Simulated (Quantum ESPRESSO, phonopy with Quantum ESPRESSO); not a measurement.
# RbCl (Fm-3m): thermal conductivity from displaced supercells, part 6 of 6

How well does the lattice of RbCl conduct heat, and how do the transport settings change the answer?

Measurements to reproduce:
- thermal conductivity 2.8 W/m/K near room temperature (given in “Combining the AFLOW GIBBS and Elastic Libraries to efficiently and robustly screen thermo-mechanical properties of solids”, 2017, arXiv:1611.05714)

Quantum ESPRESSO 7.5; DFT LDA, scalar-relativistic, plane waves, GBRV ultrasoft pseudopotentials.

So far, mean eps_inf: step 5 (Born charges and dielectric tensor) 2.52.

The database entry behind the starting cell differs from later determinations by our own check (about 0.5 % short), so it need not match the best structure at ambient conditions.

### 7. Harmonic constants from the forces

This step: DFT LDA, scalar-relativistic, plane waves, GBRV ultrasoft pseudopotentials (phonopy with Quantum ESPRESSO 4.10.0 / 7.5).

Wall time 30 min (8 threads of Arm Neoverse V2, shared host).

Numbers from this step:

```yaml
point_group: m-3m
highest_frequency: 183.3 cm⁻¹
debye_temperature_from_the_second_moment: 201 K
lowest_frequency_on_the_path: 0 cm⁻¹
zero_point_energy: 0.03767 eV/cell
gamma_frequencies: 0, 0, 0, 132.2, 132.2, 132.2 cm⁻¹ (negative: imaginary)
```

Phonopy, LO-TO term from ph.x's tensors. The phonon branches at the labelled points (cm⁻¹):

| point | branch 1 | branch 2 | branch 3 | branch 4 | branch 5 | branch 6 |
| --- | --- | --- | --- | --- | --- | --- |
| Γ | 0 | 0 | 0 | 132 | 132 | 183 |
| X | 40 | 40 | 72 | 135 | 135 | 139 |
| U | 59 | 66 | 75 | 130 | 138 | 139 |
| jump to K | 59 | 66 | 75 | 130 | 138 | 139 |
| Γ | 0 | 0 | 0 | 132 | 132 | 183 |
| L | 75 | 75 | 108 | 122 | 122 | 152 |
| W | 60 | 60 | 84 | 128 | 138 | 138 |
| X | 40 | 40 | 72 | 135 | 135 | 139 |

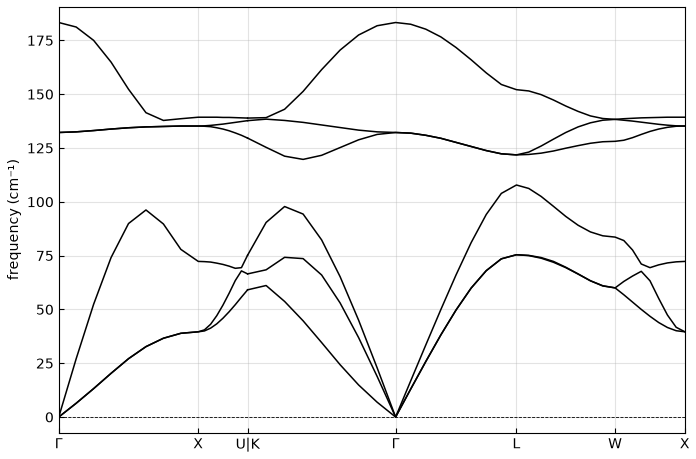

Phonon branches along the path.

The modes has structure finer than the step of the table below, so its rows give means over 10 cm⁻¹, whole bins alone (the curve runs from -10 to 198 cm⁻¹). Peaks (cm⁻¹: height): Cl 133.8: 0.108; Rb 72.4: 0.0735, 92.0: 0.0454, 133.8: 0.0349.

Phonopy on the run's constants, 15x15x15 mesh, Gaussian sigma 2.0 cm⁻¹. The modes by wavenumber; means over each step; values in 1/cm⁻¹/cell:

| wavenumber (cm⁻¹) | Cl | Rb |
| --- | --- | --- |
| 0 | 4.7e-5 | 1.2e-4 |
| 10 | 4.5e-4 | 0.00108 |
| 20 | 0.00164 | 0.00404 |
| 30 | 0.00345 | 0.00890 |
| 40 | 0.00721 | 0.0198 |
| 50 | 0.00940 | 0.0292 |
| 60 | 0.0100 | 0.0398 |
| 70 | 0.00865 | 0.0633 |
| 80 | 0.00383 | 0.0279 |
| 90 | 0.00462 | 0.0386 |
| 100 | 0.00153 | 0.0157 |
| 110 | 8.4e-5 | 7.7e-4 |
| 120 | 0.0355 | 0.00319 |
| 130 | 0.0963 | 0.0237 |
| 140 | 0.0700 | 0.0164 |
| 150 | 0.0273 | 0.00250 |
| 160 | 0.0116 | 0.00232 |
| 170 | 0.00611 | 0.00187 |
| 180 | 0.00229 | 8.6e-4 |
| 190 | 2.7e-5 | 1.1e-5 |

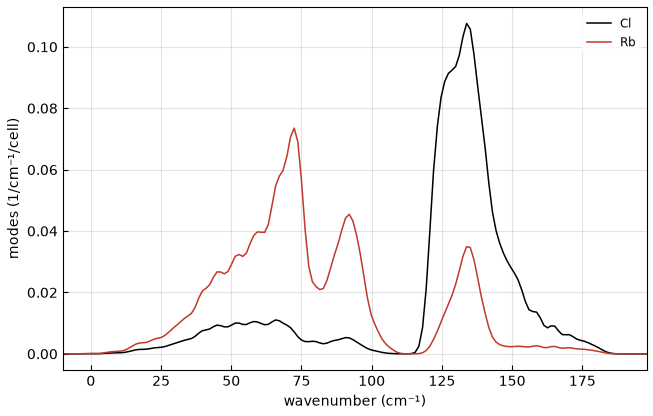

Modes, plotted against wavenumber.

Harmonic. Thermo, by row:

| T (K) | F_vib (meV/atom) | S (J/mol-atom/K) | C_V (J/mol-atom/K) |
| --- | --- | --- | --- |
| 0 | 18.84 | 0 | 0 |
| 50 | 17.37 | 8.23 | 13.2 |
| 100 | 9.87 | 20.21 | 20.63 |
| 150 | -3.01 | 29.07 | 22.85 |
| 200 | -19.89 | 35.78 | 23.73 |
| 250 | -39.86 | 41.12 | 24.15 |
| 300 | -62.35 | 45.55 | 24.39 |
| 350 | -86.96 | 49.32 | 24.53 |
| 400 | -113.4 | 52.6 | 24.62 |
| 450 | -141.4 | 55.51 | 24.69 |
| 500 | -170.9 | 58.11 | 24.74 |
| 550 | -201.6 | 60.47 | 24.77 |
| 600 | -233.5 | 62.63 | 24.8 |
| 650 | -266.5 | 64.61 | 24.82 |
| 700 | -300.4 | 66.45 | 24.84 |
| 750 | -335.3 | 68.17 | 24.85 |
| 800 | -371.1 | 69.77 | 24.86 |
| 850 | -407.6 | 71.28 | 24.87 |
| 900 | -444.9 | 72.7 | 24.88 |
| 950 | -483 | 74.05 | 24.88 |
| 1000 | -521.7 | 75.32 | 24.89 |

No LO-TO term. Modes at Γ, with each element's share of the kinetic energy:

| mode | frequency (cm⁻¹) | symmetry | Rb % | Cl % |
| --- | --- | --- | --- | --- |
| 1 | 0.0 | T1u | 71 | 29 |
| 2 | 0.0 | T1u | 71 | 29 |
| 3 | 0.0 | T1u | 71 | 29 |
| 4 | 132.2 | T1u | 29 | 71 |
| 5 | 132.2 | T1u | 29 | 71 |
| 6 | 132.2 | T1u | 29 | 71 |

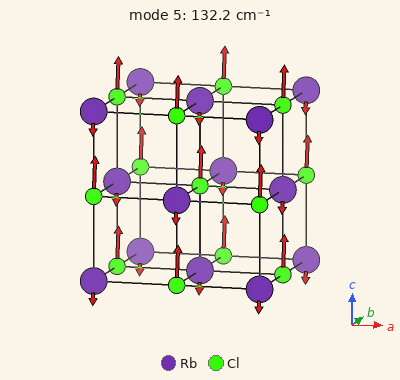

Displacement patterns of mode 5 at Γ; arrows are exaggerated. Some periodic images of atoms are drawn too.

No mode is imaginary beyond numerical noise along the path.

The time given is that of the 2 pw.x runs on displaced cells behind this step.

### 8. A displaced supercell

One atom (for the harmonic constants) or a pair of atoms (for the cubic ones) is moved by a few hundredths of an ångström; the forces on all atoms give a column of force constants. The threshold is tight because the forces are small.

This step: DFT LDA, scalar-relativistic, plane waves, GBRV ultrasoft pseudopotentials (Quantum ESPRESSO 7.5).

The input, disp-00001.in:

```
 &control
    calculation='scf',
    prefix='x',
    outdir='./tmp',
    pseudo_dir='./pseudo',
    tprnfor=.true.,
    disk_io='none',
 /
 &system
    ibrav=0,
    nat=54,
    ntyp=2,
    ecutwfc=40.0,
    ecutrho=240.0,
    occupations='fixed',
    nbnd=218,
 /
 &electrons
    conv_thr=1.0d-11,
    mixing_beta=0.7,
    electron_maxstep=100,
 /
ATOMIC_SPECIES
 Rb     85.4678  Rb.upf
 Cl     35.4500  Cl.upf
CELL_PARAMETERS angstrom
     0.000000000    9.561406344    9.561406344
     9.561406344    0.000000000    9.561406344
     9.561406344    9.561406344    0.000000000
ATOMIC_POSITIONS crystal
 Rb     0.002218628   0.000000000   0.000000000
 Rb     0.333333333   0.000000000   0.000000000
 Rb     0.666666667   0.000000000   0.000000000
 Rb     0.000000000   0.333333333   0.000000000
 Rb     0.333333333   0.333333333   0.000000000
 Rb     0.666666667   0.333333333   0.000000000
 Rb     0.000000000   0.666666667   0.000000000
 Rb     0.333333333   0.666666667   0.000000000
 Rb     0.666666667   0.666666667   0.000000000
 Rb     0.000000000   0.000000000   0.333333333
 Rb     0.333333333   0.000000000   0.333333333
 Rb     0.666666667   0.000000000   0.333333333
 Rb     0.000000000   0.333333333   0.333333333
 Rb     0.333333333   0.333333333   0.333333333
 Rb     0.666666667   0.333333333   0.333333333
 Rb     0.000000000   0.666666667   0.333333333
 Rb     0.333333333   0.666666667   0.333333333
 Rb     0.666666667   0.666666667   0.333333333
 Rb     0.000000000   0.000000000   0.666666667
 Rb     0.333333333   0.000000000   0.666666667
 Rb     0.666666667   0.000000000   0.666666667
 Rb     0.000000000   0.333333333   0.666666667
 Rb     0.333333333   0.333333333   0.666666667
 Rb     0.666666667   0.333333333   0.666666667
 Rb     0.000000000   0.666666667   0.666666667
 Rb     0.333333333   0.666666667   0.666666667
 Rb     0.666666667   0.666666667   0.666666667
 Cl     0.166666667   0.166666667   0.166666667
 Cl     0.500000000   0.166666667   0.166666667
 Cl     0.833333333   0.166666667   0.166666667
 Cl     0.166666667   0.500000000   0.166666667
 Cl     0.500000000   0.500000000   0.166666667
 Cl     0.833333333   0.500000000   0.166666667
 Cl     0.166666667   0.833333333   0.166666667
 Cl     0.500000000   0.833333333   0.166666667
 Cl     0.833333333   0.833333333   0.166666667
 Cl     0.166666667   0.166666667   0.500000000
 Cl     0.500000000   0.166666667   0.500000000
 Cl     0.833333333   0.166666667   0.500000000
 Cl     0.166666667   0.500000000   0.500000000
 Cl     0.500000000   0.500000000   0.500000000
 Cl     0.833333333   0.500000000   0.500000000
 Cl     0.166666667   0.833333333   0.500000000
 Cl     0.500000000   0.833333333   0.500000000
 Cl     0.833333333   0.833333333   0.500000000
 Cl     0.166666667   0.166666667   0.833333333
 Cl     0.500000000   0.166666667   0.833333333
 Cl     0.833333333   0.166666667   0.833333333
 Cl     0.166666667   0.500000000   0.833333333
 Cl     0.500000000   0.500000000   0.833333333
 Cl     0.833333333   0.500000000   0.833333333
 Cl     0.166666667   0.833333333   0.833333333
 Cl     0.500000000   0.833333333   0.833333333
 Cl     0.833333333   0.833333333   0.833333333
K_POINTS automatic
 2 2 2 0 0 0
```

On the command line:

```sh
$ OMP_NUM_THREADS=1 mpirun -n 2 pw.x -nk 2 -in disp-00001.in > disp-00001.out
```

What it wrote:

```text
[banner, memory and clock lines left out]
Program PWSCF v.7.5

     Message from routine setup:
     using ibrav=0 with symmetry is DISCOURAGED, use correct ibrav instead

     G-vector sticks info

     bravais-lattice index     =            0
     lattice parameter (alat)  =      25.5526  a.u.
     unit-cell volume          =   11797.5526 (a.u.)^3
     number of atoms/cell      =           54
     number of atomic types    =            2
     number of electrons       =       432.00
     number of Kohn-Sham states=          218
     kinetic-energy cutoff     =      40.0000  Ry
     charge density cutoff     =     240.0000  Ry
     scf convergence threshold =      1.0E-11
     mixing beta               =       0.7000
     number of iterations used =            8  plain     mixing
     Exchange-correlation=  SLA  PZ   NOGX NOGC
                           (   1   1   0   0   0   0   0)

     celldm(1)=  25.552632  celldm(2)=   0.000000  celldm(3)=   0.000000
     celldm(4)=   0.000000  celldm(5)=   0.000000  celldm(6)=   0.000000

     crystal axes: (cart. coord. in units of alat)
               a(1) = (   0.000000   0.707107   0.707107 )
               a(2) = (   0.707107   0.000000   0.707107 )
               a(3) = (   0.707107   0.707107   0.000000 )

     reciprocal axes: (cart. coord. in units 2 pi/alat)
               b(1) = ( -0.707107  0.707107  0.707107 )
               b(2) = (  0.707107 -0.707107  0.707107 )
               b(3) = (  0.707107  0.707107 -0.707107 )

     PseudoPot. # 1 for Rb read from file:
     ./pseudo/Rb.upf
     Pseudo is Ultrasoft + core correction, Zval =  9.0
     Using radial grid of  881 points,  6 beta functions with:
                l(1) =   0
                l(2) =   0
                l(3) =   1
[...]
Q(r) pseudized with  8 coefficients,  rinner =    1.900   1.900   1.900
                                                       1.900   1.900

     PseudoPot. # 2 for Cl read from file:
     ./pseudo/Cl.upf
     Pseudo is Ultrasoft + core correction, Zval =  7.0
     Using radial grid of  909 points,  6 beta functions with:
[...]
l(5) =   2
                l(6) =   2
     Q(r) pseudized with  8 coefficients,  rinner =    1.300   1.300   1.300
                                                       1.300   1.300

     atomic species   valence    mass     pseudopotential
     Rb                9.00    85.46780     Rb( 1.00)
     Cl                7.00    35.45000     Cl( 1.00)

      4 Sym. Ops. (no inversion) found

   Cartesian axes

     site n.     atom                  positions (alat units)
         1        Rb     tau(   1) = (   0.0000000   0.0015688   0.0015688  )
         2        Rb     tau(   2) = (   0.0000000   0.2357023   0.2357023  )
         3        Rb     tau(   3) = (   0.0000000   0.4714045   0.4714045  )
[...]
26        Rb     tau(  26) = (   0.9428090   0.7071068   0.7071068  )
        27        Rb     tau(  27) = (   0.9428090   0.9428090   0.9428090  )
        28        Cl     tau(  28) = (   0.2357023   0.2357023   0.2357023  )
        29        Cl     tau(  29) = (   0.2357023   0.4714045   0.4714045  )
        30        Cl     tau(  30) = (   0.2357023   0.7071068   0.7071068  )
[...]
53        Cl     tau(  53) = (   1.1785113   0.9428090   0.9428090  )
        54        Cl     tau(  54) = (   1.1785113   1.1785113   1.1785113  )

     number of k points=     5
                       cart. coord. in units 2pi/alat
        k(    1) = (   0.0000000   0.0000000   0.0000000), wk =   0.2500000
        k(    2) = (  -0.3535534  -0.3535534   0.3535534), wk =   0.5000000
        k(    3) = (  -0.7071068   0.0000000   0.0000000), wk =   0.2500000
        k(    4) = (  -0.3535534  -0.3535534  -0.3535534), wk =   0.5000000
        k(    5) = (   0.0000000  -0.7071068   0.0000000), wk =   0.5000000

     Dense  grid:   739765 G-vectors     FFT dimensions: ( 125, 125, 125)

     Smooth grid:   403717 G-vectors     FFT dimensions: ( 108, 108, 108)

     Initial potential from superposition of free atoms

     starting charge     418.3816, renormalised to     432.0000

     negative rho (up, down):  2.197E+00 0.000E+00
     Starting wfcs are  378 randomized atomic wfcs

     per-process dynamical memory:  1807.7 Mb

     Self-consistent Calculation

     iteration #  1     ecut=    40.00 Ry     beta= 0.70
     Davidson diagonalization with overlap
     ethr =  1.00E-02,  avg # of iterations =  2.0

     Threshold (ethr) on eigenvalues was too large:
     Diagonalizing with lowered threshold

     Davidson diagonalization with overlap
     ethr =  4.34E-04,  avg # of iterations =  1.2

     negative rho (up, down):  2.107E+00 0.000E+00

prterun noticed that process rank 0 with PID 15162 on node (host) exited on
signal 9 (Killed).
```

Run time: 6.6 min. Hardware: 2 MPI ranks.

The run ended with an error.

### 9. Forces on a displaced cell

One atom (for the harmonic constants) or a pair of atoms (for the cubic ones) is moved by a few hundredths of an ångström; the forces on all atoms give a column of force constants. The threshold is tight because the forces are small.

disp-00002.in, as its differences from disp-00001.in of step 8:

```diff
@@ -30,3 +30,3 @@
 ATOMIC_POSITIONS crystal
- Rb     0.002218628   0.000000000   0.000000000
+ Rb     0.000000000   0.000000000   0.000000000
  Rb     0.333333333   0.000000000   0.000000000
@@ -57,3 +57,3 @@
  Rb     0.666666667   0.666666667   0.666666667
- Cl     0.166666667   0.166666667   0.166666667
+ Cl     0.168885295   0.166666667   0.166666667
  Cl     0.500000000   0.166666667   0.166666667
```

On the command line:

```sh
$ OMP_NUM_THREADS=1 mpirun -n 2 pw.x -nk 2 -in disp-00002.in > disp-00002.out
```

What it wrote:

```text
[banner, memory and clock lines left out]
Program PWSCF v.7.5

     Message from routine setup:
     using ibrav=0 with symmetry is DISCOURAGED, use correct ibrav instead

     G-vector sticks info

     bravais-lattice index     =            0
     lattice parameter (alat)  =      25.5526  a.u.
     unit-cell volume          =   11797.5526 (a.u.)^3
     number of atoms/cell      =           54
     number of atomic types    =            2
     number of electrons       =       432.00
     number of Kohn-Sham states=          218
     kinetic-energy cutoff     =      40.0000  Ry
     charge density cutoff     =     240.0000  Ry
     scf convergence threshold =      1.0E-11
     mixing beta               =       0.7000
     number of iterations used =            8  plain     mixing
     Exchange-correlation=  SLA  PZ   NOGX NOGC
                           (   1   1   0   0   0   0   0)

     celldm(1)=  25.552632  celldm(2)=   0.000000  celldm(3)=   0.000000
     celldm(4)=   0.000000  celldm(5)=   0.000000  celldm(6)=   0.000000

     crystal axes: (cart. coord. in units of alat)
               a(1) = (   0.000000   0.707107   0.707107 )
               a(2) = (   0.707107   0.000000   0.707107 )
               a(3) = (   0.707107   0.707107   0.000000 )

     reciprocal axes: (cart. coord. in units 2 pi/alat)
               b(1) = ( -0.707107  0.707107  0.707107 )
               b(2) = (  0.707107 -0.707107  0.707107 )
               b(3) = (  0.707107  0.707107 -0.707107 )

     PseudoPot. # 1 for Rb read from file:
     ./pseudo/Rb.upf
     Pseudo is Ultrasoft + core correction, Zval =  9.0
     Using radial grid of  881 points,  6 beta functions with:
                l(1) =   0
                l(2) =   0
                l(3) =   1
[...]
Q(r) pseudized with  8 coefficients,  rinner =    1.900   1.900   1.900
                                                       1.900   1.900

     PseudoPot. # 2 for Cl read from file:
     ./pseudo/Cl.upf
     Pseudo is Ultrasoft + core correction, Zval =  7.0
     Using radial grid of  909 points,  6 beta functions with:
[...]
l(5) =   2
                l(6) =   2
     Q(r) pseudized with  8 coefficients,  rinner =    1.300   1.300   1.300
                                                       1.300   1.300

     atomic species   valence    mass     pseudopotential
     Rb                9.00    85.46780     Rb( 1.00)
     Cl                7.00    35.45000     Cl( 1.00)

      4 Sym. Ops. (no inversion) found ( 2 have fractional translation)

   Cartesian axes

     site n.     atom                  positions (alat units)
         1        Rb     tau(   1) = (   0.0000000   0.0000000   0.0000000  )
         2        Rb     tau(   2) = (   0.0000000   0.2357023   0.2357023  )
         3        Rb     tau(   3) = (   0.0000000   0.4714045   0.4714045  )
[...]
26        Rb     tau(  26) = (   0.9428090   0.7071068   0.7071068  )
        27        Rb     tau(  27) = (   0.9428090   0.9428090   0.9428090  )
        28        Cl     tau(  28) = (   0.2357023   0.2372711   0.2372711  )
        29        Cl     tau(  29) = (   0.2357023   0.4714045   0.4714045  )
        30        Cl     tau(  30) = (   0.2357023   0.7071068   0.7071068  )
[...]
53        Cl     tau(  53) = (   1.1785113   0.9428090   0.9428090  )
        54        Cl     tau(  54) = (   1.1785113   1.1785113   1.1785113  )

     number of k points=     5
                       cart. coord. in units 2pi/alat
        k(    1) = (   0.0000000   0.0000000   0.0000000), wk =   0.2500000
        k(    2) = (  -0.3535534  -0.3535534   0.3535534), wk =   0.5000000
        k(    3) = (  -0.7071068   0.0000000   0.0000000), wk =   0.2500000
        k(    4) = (  -0.3535534  -0.3535534  -0.3535534), wk =   0.5000000
        k(    5) = (   0.0000000  -0.7071068   0.0000000), wk =   0.5000000

     Dense  grid:   739765 G-vectors     FFT dimensions: ( 135, 135, 135)

     Smooth grid:   403717 G-vectors     FFT dimensions: ( 108, 108, 108)

     Initial potential from superposition of free atoms

     starting charge     418.3816, renormalised to     432.0000

     negative rho (up, down):  2.181E+00 0.000E+00
     Starting wfcs are  378 randomized atomic wfcs

     per-process dynamical memory:  1819.8 Mb

     Self-consistent Calculation

     iteration #  1     ecut=    40.00 Ry     beta= 0.70
     Davidson diagonalization with overlap
     ethr =  1.00E-02,  avg # of iterations =  2.0

     Threshold (ethr) on eigenvalues was too large:
     Diagonalizing with lowered threshold

     Davidson diagonalization with overlap
     ethr =  4.34E-04,  avg # of iterations =  1.2

     negative rho (up, down):  2.091E+00 0.000E+00

     total energy              =   -2344.06644821 Ry
     estimated scf accuracy    <       1.93257192 Ry

     iteration #  2     ecut=    40.00 Ry     beta= 0.70
     Davidson diagonalization with overlap
     ethr =  4.47E-04,  avg # of iterations =  2.0

     negative rho (up, down):  2.108E+00 0.000E+00

     total energy              =   -2344.60526463 Ry
     estimated scf accuracy    <       0.40132465 Ry

     iteration #  3     ecut=    40.00 Ry     beta= 0.70
     Davidson diagonalization with overlap
     ethr =  9.29E-05,  avg # of iterations =  2.0

     negative rho (up, down):  2.109E+00 0.000E+00

     total energy              =   -2344.68727916 Ry
     estimated scf accuracy    <       0.00815937 Ry

     iteration #  4     ecut=    40.00 Ry     beta= 0.70
     Davidson diagonalization with overlap

prterun noticed that process rank 0 with PID 15163 on node (host) exited on
signal 9 (Killed).
```

Run time: 14 min. Hardware: 2 MPI ranks.

The run ended with an error.

### 10. Summary of results

```
κ at 300 K : not obtained
```

The third-order batch did not finish on sound settings.

[Logs are printed without paths, hosts, clocks, repeated set-up lines and the standing remarks that a program may print on its own settings, such as how far it seeks lower states.]

[Hosts, paths, dates, database ids (printed as entryN), source tags and the programs' standing remarks are cut or masked in the printed files.]

[A step with changed settings may run another functional than the one named; its input shows which.]

[Of the runs on displaced cells, only some may be shown.]
